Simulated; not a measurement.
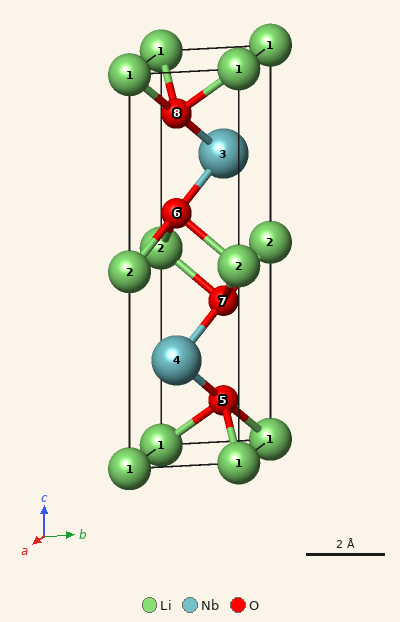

*The starting structure (ball-and-stick view of the cell of the calculation, seen slightly off an axis; atoms are numbered from 1 in the order of the input).*

# Geometry relaxation, with input and output: LiNbO2 (part 1 of 2)

System: LiNbO2 (P6₃/mmc, 8 atoms in the cell).
Method: DFT PBEsol, scalar-relativistic, plane waves, PAW, PAW set soft_1, no spin polarisation.

The structure derives from an entry of the Crystallography Open Database. Figures and captions count atoms from 1; the log counts them from 0 in places.

Log
```
Warning: [file] the record states the generating functional pbe (its physics header spells it `PBE`), which answers neither for hamiltonian.xc's functional nor for the pbesol family's — results may be inconsistent (PPs are generated against a specific XC)
Warning: [file] the record states the generating functional pbe (its physics header spells it `PBE`), which answers neither for hamiltonian.xc's functional nor for the pbesol family's — results may be inconsistent (PPs are generated against a specific XC)
Warning: [file] the record states the generating functional pbe (its physics header spells it `PBE`), which answers neither for hamiltonian.xc's functional nor for the pbesol family's — results may be inconsistent (PPs are generated against a specific XC)
Engine: dft, x86_64-unknown-linux-gnu
Pseudopotentials: kind: paw
Pseudopotential: Li, paw, valence charge 3, recommended cutoff 420 eV (normal), [file]
Pseudopotential: Nb, paw, valence charge 13, recommended cutoff 420 eV (normal), [file]
Pseudopotential: O, paw, valence charge 6, recommended cutoff 420 eV (normal), [file]
Functional definition: PBEsol
  exchange = pbesol_x
  correlation = pbesol_c
Crystal: 8 atoms, lattice volume = 75.320 Å³
Basis set: ecut = 420 eV, 1463 PW (Γ), exchange–correlation on 40×40×144 points (8 copies of the dense FFT grid, shifted against one another)
Bands: 36, of which v1, the nominal top of the filled ones, is band 28 counted from 1 (27 counted from 0)
Symmetry: 24 space group operations
Space group: P63/mmc (ITA 194), of the structure as read, at distance tolerance 4.2e-5 Å
k-points: 57 of 576
Non-local potential: Li, projectors of the file, l = 0: 3, l = 1: 2, l = 2: 1
Non-local potential: Nb, projectors of the file, l = 0: 3, l = 1: 2, l = 2: 2, l = 3: 1
Non-local potential: O, projectors of the file, l = 0: 2, l = 1: 2, l = 2: 1
PAW form: soft (Blöchl's): semilocal exchange-correlation on the pseudo side does not see the compensation charge
PAW frozen core: Nb, regenerated for the run's functional, and the local potential with it (the file was generated under x = pbe(κ = 0.804, μ = 0.2195149727645171), c = pbe(β = 0.06672455060314922))
PAW frozen core: O, regenerated for the run's functional, and the local potential with it (the file was generated under x = pbe(κ = 0.804, μ = 0.2195149727645171), c = pbe(β = 0.06672455060314922))
PAW one-centre angular grid: Li, 110 points (default); XC on 64 Gauss nodes
PAW one-centre angular grid: Nb, 590 points (default); XC on 64 Gauss nodes
PAW one-centre angular grid: O, 110 points (default); XC on 64 Gauss nodes
Initial density: superposition of atomic densities (chi_scale 0.1, normalization cell, long waves kept (reshape's long-wave potential 0.13 eV rms))
Initial wavefunctions: pseudopotential atomic-orbital guess
Functional: x = pbesol(κ = 0.804, μ = 0.12345679012345678), c = pbesol(β = 0.046)
SCF iter   1: F=—  HF=-11650.128792 eV  |F-HF|=—  |Δ(HF+E_count)|=         —  Δρ=5.97e-2  dr2=2.10e0  ethr=3.10e-3  ⟨swp⟩=6.6  Hψ=9061  notcnv=0
preconditioner: auto → Resta (q_TF=auto, 2.597 Å⁻¹)  ε∞=6.1  [insulator: Δε(μ)=1.432 eV  Ē_g=11.355 eV  σ=0.020 eV  W_gap=1.00  n_scr=26 (ndim 8)  ℏωp=25.7 eV  f_vac=0.000  D(μ)=0.00/eV (n_scr^D=0)  ε∞_Penn≈6.1]
SCF iter   2: F=—  HF=-11650.051406 eV  |F-HF|=—  |Δ(HF+E_count)|=   7.74e-2  Δρ=3.08e-2  dr2=6.40e-1  ethr=3.10e-3  ⟨swp⟩=2.0  Hψ=2794  notcnv=0  defer=158
SCF iter   3: F=—  HF=-11650.029005 eV  |F-HF|=—  |Δ(HF+E_count)|=   2.24e-2  Δρ=4.69e-3  dr2=1.59e-2  ethr=1.14e-3  ⟨swp⟩=2.0  Hψ=2895  notcnv=0  defer=160
SCF iter   4: F=—  HF=-11650.029891 eV  |F-HF|=—  |Δ(HF+E_count)|=   8.86e-4  Δρ=1.26e-3  dr2=1.39e-3  ethr=2.85e-5  ⟨swp⟩=2.8  Hψ=3901  notcnv=0  defer=179
SCF iter   5: F=—  HF=-11650.030142 eV  |F-HF|=—  |Δ(HF+E_count)|=   2.51e-4  Δρ=2.74e-4  dr2=7.66e-5  ethr=2.48e-6  ⟨swp⟩=2.0  Hψ=2554  notcnv=0  defer=179
SCF iter   6: F=—  HF=-11650.030102 eV  |F-HF|=—  |Δ(HF+E_count)|=   3.98e-5  Δρ=4.98e-5  dr2=2.22e-6  ethr=1.37e-7  ⟨swp⟩=2.0  Hψ=2590  notcnv=0  defer=179
SCF iter   7: F=-11650.030102 eV  HF=-11650.030102 eV  |F-HF|=1.98e-8  |Δ(HF+E_count)|=   8.27e-8  Δρ=9.94e-6  dr2=6.95e-8  ethr=1.79e-10  ⟨swp⟩=11.0  Hψ=14402  notcnv=0
SCF 1 converged in 7 iterations: F = -11650.030102 eV  dr2 = 6.95e-8
  greatest PAW one-centre occupation: 1.000 electrons in one spin orbital (limit 2), on the Li atom at site 1 (counted from 0), in its partial waves of l = 0
relax step   1: F+E_penalty+E_count = -11650.03010217 eV  Δ(F+E_penalty+E_count) = +0.000e0 eV  max|allowed force component| = 1.446e-2 eV/Å  Δτ_max = 0.0000 Å  P = -0.054 GPa  Ω = 75.320 Å³  (7 SCF iters, dr2 threshold 1.00e-7 eV, accepted)
Crystal: 8 atoms, lattice volume = 75.283 Å³
Initial density: handed on by an earlier stage of this run
Initial wavefunctions: those handed on with the density
iter 1 solved again at ethr=1.20e-8 eV; its pass at ethr=3.10e-3 eV (dr2=6.72e-6 eV) is discarded
SCF iter   1: F=—  HF=-11650.030259 eV  |F-HF|=—  |Δ(HF+E_count)|=         —  Δρ=9.74e-5  dr2=7.58e-6  ethr=1.20e-8  ⟨swp⟩=2.9  Hψ=8865  notcnv=0
preconditioner: auto → Resta (q_TF=auto, 2.597 Å⁻¹)  ε∞=5.9  [insulator: Δε(μ)=1.665 eV  Ē_g=11.635 eV  σ=0.020 eV  W_gap=1.00  n_scr=26 (ndim 8)  ℏωp=25.7 eV  f_vac=0.000  D(μ)=0.00/eV (n_scr^D=0)  ε∞_Penn≈5.9]
SCF iter   2: F=—  HF=-11650.030217 eV  |F-HF|=—  |Δ(HF+E_count)|=   4.26e-5  Δρ=4.77e-5  dr2=2.08e-6  ethr=1.20e-8  ⟨swp⟩=1.1  Hψ=2058  notcnv=0
SCF iter   3: F=—  HF=-11650.030216 eV  |F-HF|=—  |Δ(HF+E_count)|=   4.76e-7  Δρ=6.94e-6  dr2=7.20e-8  ethr=3.71e-9  ⟨swp⟩=2.2  Hψ=2780  notcnv=0
iter 4 did not close the SCF: its close was put off for the readings that it lacked (scf_convergence_deferred on its scf_iter line)
SCF iter   4: F=-11650.030216 eV  HF=-11650.030216 eV  |F-HF|=1.43e-9  |Δ(HF+E_count)|=   1.86e-8  Δρ=1.92e-6  dr2=3.85e-9  ethr=1.29e-10  ⟨swp⟩=2.0  Hψ=2633  notcnv=0
iter 5 did not close the SCF: its close was put off for the readings that it lacked (scf_convergence_deferred on its scf_iter line)
SCF iter   5: F=-11650.030216 eV  HF=-11650.030216 eV  |F-HF|=3.09e-11  |Δ(HF+E_count)|=  5.09e-10  Δρ=5.49e-7  dr2=1.71e-10  ethr=6.88e-12  ⟨swp⟩=2.0  Hψ=2883  notcnv=0
SCF iter   6: F=-11650.030216 eV  HF=-11650.030216 eV  |F-HF|=3.64e-12  |Δ(HF+E_count)|=  3.64e-12  Δρ=1.04e-7  dr2=1.11e-11  ethr=1.00e-12  ⟨swp⟩=4.5  Hψ=8656  notcnv=0
SCF 2 converged in 6 iterations: F = -11650.030216 eV  dr2 = 1.11e-11
relax step   2: F+E_penalty+E_count = -11650.03021604 eV  Δ(F+E_penalty+E_count) = -1.139e-4 eV  max|allowed force component| = 7.736e-5 eV/Å  Δτ_max = 0.0007 Å  P = -0.004 GPa  Ω = 75.283 Å³  energy of the carried Pulay correction = +9.219e-5 eV  (6 SCF iters, accepted)
Crystal: 8 atoms, lattice volume = 75.272 Å³
iter 1 solved again at ethr=5.08e-9 eV; its pass at ethr=3.10e-3 eV (dr2=2.84e-6 eV) is discarded
SCF iter   1: F=—  HF=-11650.030301 eV  |F-HF|=—  |Δ(HF+E_count)|=         —  Δρ=4.98e-5  dr2=2.46e-6  ethr=5.08e-9  ⟨swp⟩=3.0  Hψ=9075  notcnv=0
preconditioner: auto → Resta (q_TF=auto, 2.597 Å⁻¹)  ε∞=5.9  [insulator: Δε(μ)=1.664 eV  Ē_g=11.635 eV  σ=0.020 eV  W_gap=1.00  n_scr=26 (ndim 8)  ℏωp=25.7 eV  f_vac=0.000  D(μ)=0.00/eV (n_scr^D=0)  ε∞_Penn≈5.9]
SCF iter   2: F=—  HF=-11650.030260 eV  |F-HF|=—  |Δ(HF+E_count)|=   4.10e-5  Δρ=2.72e-5  dr2=9.21e-7  ethr=4.39e-9  ⟨swp⟩=1.0  Hψ=2052  notcnv=0
iter 3 did not close the SCF: its close was put off for the readings that it lacked (scf_convergence_deferred on its scf_iter line)
SCF iter   3: F=-11650.030260 eV  HF=-11650.030260 eV  |F-HF|=1.54e-8  |Δ(HF+E_count)|=   1.95e-7  Δρ=3.64e-6  dr2=2.33e-8  ethr=1.64e-9  ⟨swp⟩=2.0  Hψ=2768  notcnv=0
iter 4 did not close the SCF: its close was put off for the readings that it lacked (scf_convergence_deferred on its scf_iter line)
SCF iter   4: F=-11650.030260 eV  HF=-11650.030260 eV  |F-HF|=5.28e-11  |Δ(HF+E_count)|=   6.05e-9  Δρ=1.57e-6  dr2=1.31e-9  ethr=4.16e-11  ⟨swp⟩=2.0  Hψ=2828  notcnv=0
iter 5 did not close the SCF: its close was put off for the readings that it lacked (scf_convergence_deferred on its scf_iter line)
SCF iter   5: F=-11650.030260 eV  HF=-11650.030260 eV  |F-HF|=1.09e-11  |Δ(HF+E_count)|=  1.84e-10  Δρ=3.09e-7  dr2=7.84e-11  ethr=2.34e-12  ⟨swp⟩=2.2  Hψ=3184  notcnv=0
SCF iter   6: F=-11650.030260 eV  HF=-11650.030260 eV  |F-HF|=5.46e-12  |Δ(HF+E_count)|=  1.64e-11  Δρ=6.88e-8  dr2=5.17e-12  ethr=1.00e-12  ⟨swp⟩=4.2  Hψ=8494  notcnv=0
SCF 3 converged in 6 iterations: F = -11650.030260 eV  dr2 = 5.17e-12
relax step   3: F+E_penalty+E_count = -11650.03025958 eV  Δ(F+E_penalty+E_count) = -4.354e-5 eV  max|allowed force component| = 4.930e-4 eV/Å  Δτ_max = 0.0003 Å  P = -0.014 GPa  Ω = 75.272 Å³  energy of the carried Pulay correction = +1.197e-4 eV  (6 SCF iters, accepted)
Initial wavefunctions: pseudopotential atomic-orbital guess (no wavefunctions were taken with the density)
iter 1 solved again at ethr=1.13e-8 eV; its pass at ethr=3.10e-3 eV (dr2=6.30e-6 eV) is discarded
SCF iter   1: F=—  HF=-11650.030176 eV  |F-HF|=—  |Δ(HF+E_count)|=         —  Δρ=4.82e-6  dr2=2.32e-9  ethr=1.13e-8  ⟨swp⟩=3.3  Hψ=15175  notcnv=0
SCF iter   2: F=—  HF=-11650.030135 eV  |F-HF|=—  |Δ(HF+E_count)|=   4.05e-5  Δρ=2.29e-6  dr2=4.94e-10  ethr=4.15e-12  ⟨swp⟩=2.2  Hψ=3672  notcnv=0
iter 3 did not close the SCF: its close was put off for the readings that it lacked (scf_convergence_deferred on its scf_iter line)
SCF iter   3: F=-11650.030135 eV  HF=-11650.030135 eV  |F-HF|=1.82e-11  |Δ(HF+E_count)|=  7.29e-10  Δρ=4.45e-7  dr2=5.74e-11  ethr=1.00e-12  ⟨swp⟩=2.0  Hψ=2978  notcnv=0
iter 4 did not close the SCF: its close was put off for the readings that it lacked (scf_convergence_deferred on its scf_iter line)
SCF iter   4: F=-11650.030135 eV  HF=-11650.030135 eV  |F-HF|=1.82e-12  |Δ(HF+E_count)|=  5.46e-12  Δρ=1.48e-7  dr2=3.42e-12  ethr=1.00e-12  ⟨swp⟩=1.0  Hψ=2052  notcnv=0
iter 5 did not close the SCF: its close was put off for the readings that it lacked (scf_convergence_deferred on its scf_iter line)
SCF iter   5: F=-11650.030135 eV  HF=-11650.030135 eV  |F-HF|=0.00e0  |Δ(HF+E_count)|=  1.82e-12  Δρ=2.97e-8  dr2=1.45e-13  ethr=1.00e-12  ⟨swp⟩=1.0  Hψ=2052  notcnv=0
iter 6 did not close the SCF: its close was put off for the readings that it lacked (scf_convergence_deferred on its scf_iter line)
SCF iter   6: F=-11650.030135 eV  HF=-11650.030135 eV  |F-HF|=0.00e0  |Δ(HF+E_count)|=    0.00e0  Δρ=5.83e-9  dr2=5.64e-15  ethr=1.00e-12  ⟨swp⟩=1.0  Hψ=2052  notcnv=0
SCF iter   7: F=-11650.030135 eV  HF=-11650.030135 eV  |F-HF|=3.64e-12  |Δ(HF+E_count)|=    0.00e0  Δρ=1.81e-9  dr2=5.69e-16  ethr=1.00e-12  ⟨swp⟩=2.0  Hψ=5286  notcnv=0
SCF 4 converged in 7 iterations: F = -11650.030135 eV  dr2 = 5.69e-16
relax step   4: F+E_penalty+E_count = -11650.03013539 eV  Δ(F+E_penalty+E_count) = +1.242e-4 eV  max|allowed force component| = 5.041e-4 eV/Å  Δτ_max = 0.0000 Å  P = -0.017 GPa  Ω = 75.272 Å³  stress off target by 1.80e-2 GPa  SCF on the basis re-selected at this cell (its energy is not comparable with the rows above)  (7 SCF iters)
```

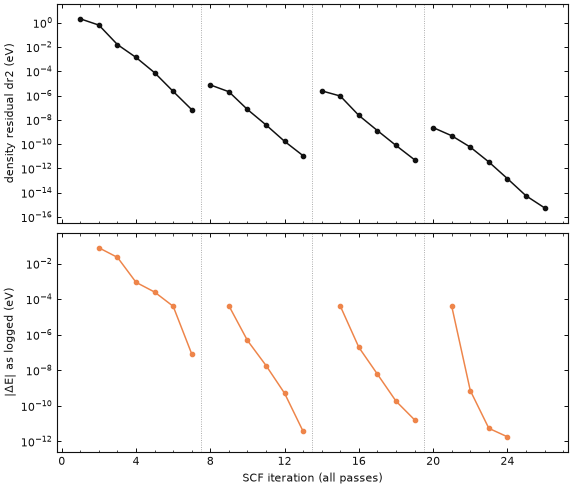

*Convergence of the self-consistent field: density residual dr2 and size of the energy change against the SCF iteration. The dotted lines part the SCF passes of the relaxation: geometry steps, rejected trials and re-solves on a re-selected basis.*

The passes take 7, 6, 6 and 7 iterations.

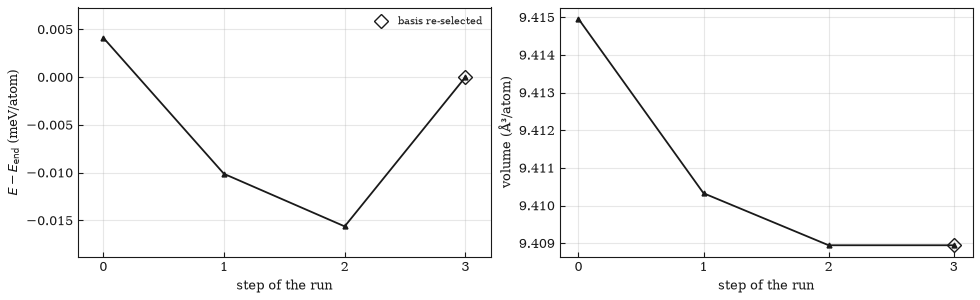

*Progress of the relaxation, step by step (the first geometry is step 0 here and step 1 in the log).*

The atoms keep their places relative to the cell (all moves are under 0.005 Å). Cell: a = b 2.893 → 2.892 Å (0.0 %), c 10.394 → 10.392 Å (0.0 %). Volume −0.1 %. The space group stays P6_3/mmc (No. 194). After 2 geometry steps the energy has fallen by next to nothing (0.0 meV per atom). The largest force component goes from 0.014 to 0.0005 eV/Å. The pressure goes from −0.05 to −0.02 GPa. A last SCF at the same geometry on a re-selected plane-wave basis shifts the energy by +0.0 meV per atom. (Atoms are counted from 1 in the order of the input.)

```
basis re-selected at this cell: Δ(F+E_penalty+E_count) = +1.242e-4 eV, ΔP = -0.003 GPa vs the last step (what re-selecting the basis moved, of the pressure what is left beyond the Pulay correction that the steps carried, after the strain that the cell walked since its last selection, with what the two solves' SCF thresholds leave and, on support functions, any second-order correction that the steps lacked; it is no measure of the basis error at this ecutwfc). This SCF's stress stands 1.80e-2 GPa from its target on what of the cell is left free (relax.cell.stress_tol is 5.00e-2 GPa) and its largest allowed force component is 5.04e-4 eV/Å (relax.f_tol is 5.00e-3 eV/Å): within both
SCF converged after 7 iterations
Free energy (F): -11650.030135 eV
Harris-Foulkes:  -11650.030135 eV  (|F-HF|=3.64e-12)
Internal energy: -11650.030135 eV  (E = F + TS)
E sigma→0 (E₀):  -11650.030135 eV
Fermi energy:    14.476919 eV
```

The PBEsol cell relaxation behind this (8 atoms in its input) took 8.4 s of wall time on 4 threads of Intel Xeon Platinum 8488C (Sapphire Rapids), with a peak memory of 0.55 GiB. The command was `dft run input.yaml --threads 4 --pin off --max-ram 8192MiB --backend cpu --events-out ev --progress --plain --runs-dir out`. The host was shared, so the time is rough. The program was a development build.
